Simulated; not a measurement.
## Single-point calculation, with input and output: C₂HS (charge −1)

C₂HS, charge −1, computed with RKS PBE0-D4/def2-TZVPPD.

The geometry comes from this level: PBE0-D4/def2-TZVPD.

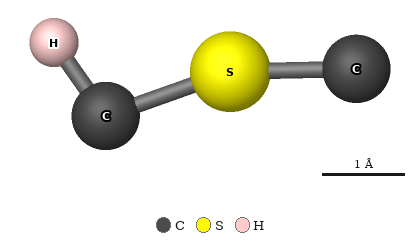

The structure (ball-and-stick view, seen on its broad side). Bond lengths as drawn: C–H 1.10 Å and C–S 1.55 to 1.63 Å.

### Input file
```yaml
crystal:
  periodic: [false, false, false]
  atoms:
    - {symbol: C, position_ang: [-0.252567, 0.209579, 2.237554]}
    - {symbol: C, position_ang: [-0.359143, 0.204234, -0.900942]}
    - {symbol: S, position_ang: [-0.092225, 0.073793, 0.697857]}
    - {symbol: H, position_ang: [0.471386, -0.327223, -1.393216]}
basis:
  gaussian: {orbitals: "def2-TZVPPD.json"}
total_charge: -1
hamiltonian: {xc: pbe0, dispersion: d4}
output: {orbitals: {seedname: orbitals}}
```

Run on 2 threads of Arm Neoverse V1, 23 GiB of memory available, shared host.

Run as:
```bash
dft run in.yaml --threads 2 --pin off --events-out ev --progress --plain --max-ram 4352MiB
```

### Log
```
Functional definition: PBE0
  name "PBE0"
  cite "Adamo & Barone, J. Chem. Phys. 110, 6158 (1999) doi:10.1063/1.478522"
  cite "Perdew, Burke & Ernzerhof, Phys. Rev. Lett. 77, 3865 (1996) doi:10.1103/PhysRevLett.77.3865"
  parent pbe
  parameter a = 0.25
  parameter kappa = 0.804
  parameter beta = 0.06672455060314922
  exchange = (1 - a)*pbe_x(kappa = kappa, mu = beta*pi^2/3) + a*exact_x
  correlation = pbe_c(beta = beta)
763 factors; their error is unknown
mean field evaluation 1: about -12909.1080 eV, gradient 4.7e1 eV
mean field evaluation 2: about -12899.2197 eV, gradient 8.0e1 eV
mean field evaluation 4: about -12914.4993 eV, gradient 6.4e0 eV
mean field evaluation 8: about -12914.6162 eV, gradient 1.6e-1 eV
mean field evaluation 16: about -12914.6478 eV, gradient 1.3e-4 eV
mean field -12914.64782977 eV, -474.6045538813 hartree, gradient 3.3e-5 eV, S^2 0.000000; 0 other end points of the search recorded, 0 dependent functions left out
reference -12914.64786413 eV, -474.6045551441 hartree; 15, 15 occupied and 127, 127 virtual orbitals, 763 factors
Total energy: -12914.72108898 eV, -474.6072461077 hartree
```

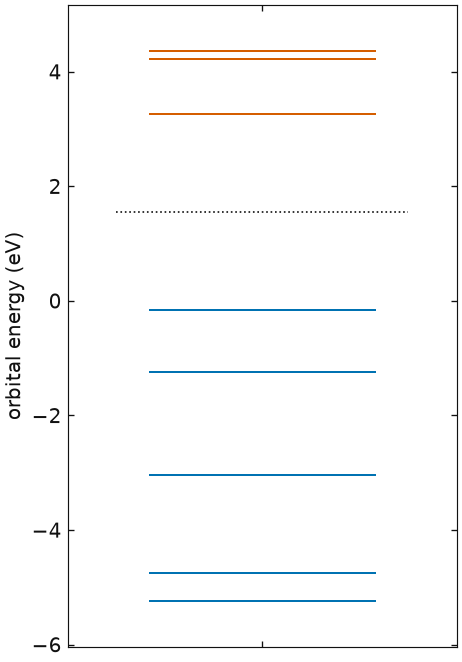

Orbital energies near the frontier; the dotted line parts filled from empty levels, and levels within 0.02 eV of each other stand side by side. Highest filled −0.16 eV, lowest empty 3.26 eV, 3.42 eV apart.

### Key numbers

| quantity | value |
| --- | --- |
| outcome | converged |
| total energy | −12914.7211 eV |
| mean-field energy | −12914.6479 eV |
| dispersion energy | −0.0732 eV |
| SCF solution under orbital rotations | stable |
| HOMO | −0.16 eV |
| LUMO | 3.26 eV |
| wall time | 1.5 s (CPU time 2.8 s) |
| peak memory | 0.21 GiB |
